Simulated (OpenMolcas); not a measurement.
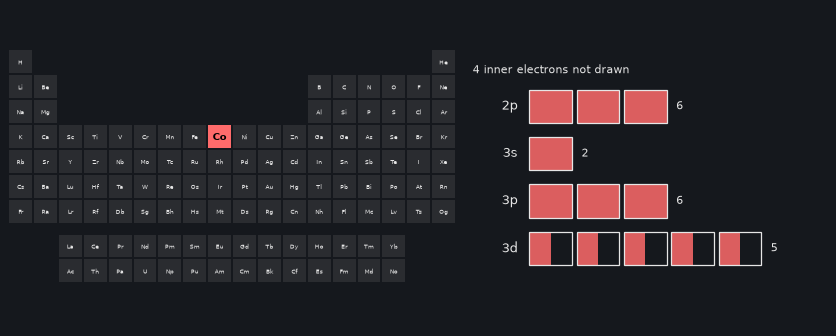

Figure 1. Left, the place of cobalt in the periodic table; right, the outer shells of the leading configuration of the lowest level: a box for each of the 2l + 1 orbitals, shaded by the share of the shell that is filled, with the electron count at the right.

## Multiconfigurational calculation for Co⁴⁺ (part 1 of 2)

- system: Co⁴⁺, among 6 point charges of −1.1 e at 1.97 Å, trigonal prism (D3h), axial distortion 0.86, whose field is part of the energies.
- method: state-averaged CASSCF, active space 5 electrons in the shell 3d, basis ANO-RCC-VTZP, DKH2 scalar Hamiltonian, spin-orbit coupling by RASSI with atomic mean-field integrals (OpenMolcas)

## Output (extracts)
```
--- SEWARD ---
Basis set label: CO.ANO-RCC...6S5P3D2F1G.

      Electronic valence basis set:
      ------------------
      Associated Effective Charge  27.000000 au
      Associated Actual Charge     27.000000 au
      Nuclear Model: Point charge

      Shell  nPrim  nBasis  Cartesian Spherical Contaminant
         s      21       6        X
         p      15       5        X
         d      10       3                 X
         f       6       2                 X
         g       4       1                 X
                  Relativistic Douglas-Kroll-Hess integrals:
                    - DKH order of Hamiltonian: 2
                    - DKH order of Properties : 0
                  Atomic mean-field integrals
--- RASSCF ---
Wave function specifications:
      -----------------------------

      Number of closed shell electrons          18
      Number of electrons in active shells       5
      Max number of holes in RAS1 space          0
      Max nr of electrons in RAS3 space          0
      Number of inactive orbitals                9
      Number of active orbitals                  5
      Number of secondary orbitals              45
      Spin quantum number                      2.5
      State symmetry                             1
Orbital specifications:
      -----------------------

      Symmetry species                           1
                                                 a
      Frozen orbitals                            0
      Inactive orbitals                          9
      Active orbitals                            5
      RAS1 orbitals                              0
      RAS2 orbitals                              5
      RAS3 orbitals                              0
      Secondary orbitals                        45
      Deleted orbitals                           0
      Number of basis functions                 59
      Number of CSFs                             1
      Number of root(s) required                 1
      Iter CI   SX   CI       RASSCF       Energy    max ROT     max BLB   max BLB  Level Ln srch  Step   QN
          iter iter root      energy       change     param      element    value   shift minimum  type update
 Nr of preliminary CI iterations:   1
      Total energies have been shifted. Add                -1000.00 au
        1   1    9    1  -394.35884140    0.00E+00   2.19E-01*   9  23 1 -7.35E-01*  0.00   0.00    SX    NO
        2   1   12    1  -395.09463434   -7.36E-01* -2.68E-02    8  22 1  3.43E-01*  0.00   0.00    SX    NO
        3   1   10    1  -395.12713954   -3.25E-02* -2.62E-02    9  23 1 -7.43E-02*  0.00   0.00    SX    NO
        4   1   11    1  -395.13221099   -5.07E-03* -1.33E-02    8  22 1  5.21E-02*  0.00   0.00    SX    NO
        5   1   10    1  -395.13353134   -1.32E-03*  4.84E-03    9  23 1 -2.66E-02*  0.00   0.65    QN   YES
        6   1    7    1  -395.13410623   -5.75E-04*  1.68E-04    9  23 1 -5.48E-04*  0.00   1.03    QN   YES
        7   1    6    1  -395.13410683   -5.93E-07* -3.60E-05   10  32 1  4.74E-05   0.00   0.96    QN   YES
        8   1    5    1  -395.13410683   -6.86E-09   7.75E-06    8  22 1  1.24E-05   0.00   0.78    QN   YES
      Convergence after  8 iterations
        9   1    5    1  -395.13410683   -7.03E-10   7.75E-06    8  10 1 -1.40E-06   0.00   0.78    QN   YES
      Natural orbitals and occupation numbers for root  1
      sym 1:   1.000000   1.000000   1.000000   1.000000   1.000000
::    RASSCF root number  1 Total energy:  -1395.13410683
--- RASSCF ---
Wave function specifications:
      -----------------------------

      Number of closed shell electrons          18
      Number of electrons in active shells       5
      Max number of holes in RAS1 space          0
      Max nr of electrons in RAS3 space          0
      Number of inactive orbitals                9
      Number of active orbitals                  5
      Number of secondary orbitals              45
      Spin quantum number                      1.5
      State symmetry                             1
Orbital specifications:
      -----------------------

      Symmetry species                           1
                                                 a
      Frozen orbitals                            0
      Inactive orbitals                          9
      Active orbitals                            5
      RAS1 orbitals                              0
      RAS2 orbitals                              5
      RAS3 orbitals                              0
      Secondary orbitals                        45
      Deleted orbitals                           0
      Number of basis functions                 59
      Number of CSFs                            24
      Number of root(s) required                24
      Iter CI   SX   CI       RASSCF       Energy    max ROT     max BLB   max BLB  Level Ln srch  Step   QN
          iter iter root      energy       change     param      element    value   shift minimum  type update
 Nr of preliminary CI iterations:   1
      Total energies have been shifted. Add                -1000.00 au
        1   1   10    0  -394.88752440    0.00E+00  -1.35E-02   12  29 1 -2.60E-02*  0.00   0.00    SX    NO
        2   1   10    0  -394.88876234   -1.24E-03* -4.98E-03    9  23 1 -2.24E-02*  0.00   0.00    SX    NO
        3   1    9    0  -394.88895822   -1.96E-04*  3.01E-03    9  23 1  9.73E-03*  0.00   0.00    SX    NO
        4   1    9    0  -394.88901418   -5.60E-05* -1.62E-03    9  23 1 -5.63E-03*  0.00   0.00    SX    NO
        5   1    8    0  -394.88903111   -1.69E-05* -5.76E-04    9  23 1  3.06E-03*  0.00   0.65    QN   YES
        6   1    4    0  -394.88903839   -7.28E-06* -1.19E-06    9  23 1  4.91E-06   0.00   1.00    QN   YES
        7   1    2    0  -394.88903839   -2.73E-11  -1.60E-07    7  19 1  1.91E-07   0.00   1.00    QN   YES
      Convergence after  7 iterations
        8   1    2    0  -394.88903839   -1.82E-12  -1.60E-07   12  16 1 -7.09E-08   0.00   1.00    QN   YES
      Natural orbitals and occupation numbers for root  1
      sym 1:   1.135628   0.864372   1.000000   0.864372   1.135628
      Natural orbitals and occupation numbers for root  2
      sym 1:   1.135631   0.864369   1.000000   0.864369   1.135631
      Natural orbitals and occupation numbers for root  3
      sym 1:   1.000000   1.000050   1.000000   0.998030   1.001920
::    RASSCF root number  1 Total energy:  -1394.94313464
::    RASSCF root number  2 Total energy:  -1394.94313352
::    RASSCF root number  3 Total energy:  -1394.94155668
::    RASSCF root number  4 Total energy:  -1394.94155668
::    RASSCF root number  5 Total energy:  -1394.94153777
::    RASSCF root number  6 Total energy:  -1394.94153777
::    RASSCF root number  7 Total energy:  -1394.94080634
::    RASSCF root number  8 Total energy:  -1394.94080634
::    RASSCF root number  9 Total energy:  -1394.94003633
::    RASSCF root number 10 Total energy:  -1394.91580881
::    RASSCF root number 11 Total energy:  -1394.91580881
::    RASSCF root number 12 Total energy:  -1394.91123491
::    RASSCF root number 13 Total energy:  -1394.89520482
::    RASSCF root number 14 Total energy:  -1394.89520482
::    RASSCF root number 15 Total energy:  -1394.89507101
::    RASSCF root number 16 Total energy:  -1394.88993082
::    RASSCF root number 17 Total energy:  -1394.88993082
::    RASSCF root number 18 Total energy:  -1394.80935692
::    RASSCF root number 19 Total energy:  -1394.80802043
::    RASSCF root number 20 Total energy:  -1394.80801865
::    RASSCF root number 21 Total energy:  -1394.80764431
::    RASSCF root number 22 Total energy:  -1394.80764431
::    RASSCF root number 23 Total energy:  -1394.80696794
::    RASSCF root number 24 Total energy:  -1394.80696794
--- RASSCF ---
Wave function specifications:
      -----------------------------

      Number of closed shell electrons          18
      Number of electrons in active shells       5
      Max number of holes in RAS1 space          0
      Max nr of electrons in RAS3 space          0
      Number of inactive orbitals                9
      Number of active orbitals                  5
      Number of secondary orbitals              45
      Spin quantum number                      0.5
      State symmetry                             1
Orbital specifications:
      -----------------------

      Symmetry species                           1
                                                 a
      Frozen orbitals                            0
      Inactive orbitals                          9
      Active orbitals                            5
      RAS1 orbitals                              0
      RAS2 orbitals                              5
      RAS3 orbitals                              0
      Secondary orbitals                        45
      Deleted orbitals                           0
      Number of basis functions                 59
      Number of CSFs                            75
      Number of root(s) required                75
      Iter CI   SX   CI       RASSCF       Energy    max ROT     max BLB   max BLB  Level Ln srch  Step   QN
          iter iter root      energy       change     param      element    value   shift minimum  type update
 Nr of preliminary CI iterations:   1
      Total energies have been shifted. Add                -1000.00 au
        1   1    9    0  -394.74290831    0.00E+00  -8.07E-03   10  27 1 -1.55E-02*  0.00   0.00    SX    NO
        2   1    9    0  -394.74335709   -4.49E-04* -2.98E-03    9  23 1 -1.36E-02*  0.00   0.00    SX    NO
        3   1    9    0  -394.74342775   -7.07E-05* -1.81E-03    9  23 1  5.86E-03*  0.00   0.00    SX    NO
        4   1    8    0  -394.74344808   -2.03E-05* -9.74E-04    9  23 1 -3.41E-03*  0.00   0.00    SX    NO
        5   1    8    0  -394.74345424   -6.16E-06* -3.47E-04    9  23 1  1.86E-03*  0.00   0.65    QN   YES
        6   1    3    0  -394.74345690   -2.67E-06*  5.53E-07   10  27 1 -1.51E-06   0.00   1.00    QN   YES
        7   1    2    0  -394.74345690   -3.87E-12   2.90E-08    7  22 1 -1.45E-07   0.00   2.50    QN   YES
      Convergence after  7 iterations
        8   1    2    0  -394.74345690   -2.96E-12   2.90E-08    7  25 1 -3.95E-08   0.00   2.50    QN   YES
      Natural orbitals and occupation numbers for root  1
      sym 1:   0.999952   0.833657   0.833681   1.136316   1.196394
      Natural orbitals and occupation numbers for root  2
      sym 1:   1.196394   0.833681   0.833657   1.136316   0.999952
      Natural orbitals and occupation numbers for root  3
      sym 1:   1.082963   0.874080   0.874080   1.085914   1.082963
::    RASSCF root number  1 Total energy:  -1394.86009489
::    RASSCF root number  2 Total energy:  -1394.86009489
::    RASSCF root number  3 Total energy:  -1394.85995569
::    RASSCF root number  4 Total energy:  -1394.85995541
::    RASSCF root number  5 Total energy:  -1394.85974412
::    RASSCF root number  6 Total energy:  -1394.85974412
::    RASSCF root number  7 Total energy:  -1394.85954417
::    RASSCF root number  8 Total energy:  -1394.85922262
::    RASSCF root number  9 Total energy:  -1394.85922262
::    RASSCF root number 10 Total energy:  -1394.85857461
::    RASSCF root number 11 Total energy:  -1394.85857461
::    RASSCF root number 12 Total energy:  -1394.85832899
::    RASSCF root number 13 Total energy:  -1394.85832899
::    RASSCF root number 14 Total energy:  -1394.82642861
::    RASSCF root number 15 Total energy:  -1394.82642861
::    RASSCF root number 16 Total energy:  -1394.82185039
::    RASSCF root number 17 Total energy:  -1394.82185039
::    RASSCF root number 18 Total energy:  -1394.82105416
::    RASSCF root number 19 Total energy:  -1394.81886530
::    RASSCF root number 20 Total energy:  -1394.81886224
::    RASSCF root number 21 Total energy:  -1394.81665349
::    RASSCF root number 22 Total energy:  -1394.81626487
::    RASSCF root number 23 Total energy:  -1394.81626487
::    RASSCF root number 24 Total energy:  -1394.81120630
::    RASSCF root number 25 Total energy:  -1394.81120630
::    RASSCF root number 26 Total energy:  -1394.80342948
::    RASSCF root number 27 Total energy:  -1394.80342764
::    RASSCF root number 28 Total energy:  -1394.80326058
::    RASSCF root number 29 Total energy:  -1394.80326058
::    RASSCF root number 30 Total energy:  -1394.80204695
```

(Continued in part 2.) Outcome of the run: converged.

The OpenMolcas run behind this took 21 s (wall time) on one thread (processor not recorded). Launch command: `OMP_NUM_THREADS=1 MOLCAS_MEM=1689 MOLCAS_PROJECT=a pymolcas a.inp > a.log`.
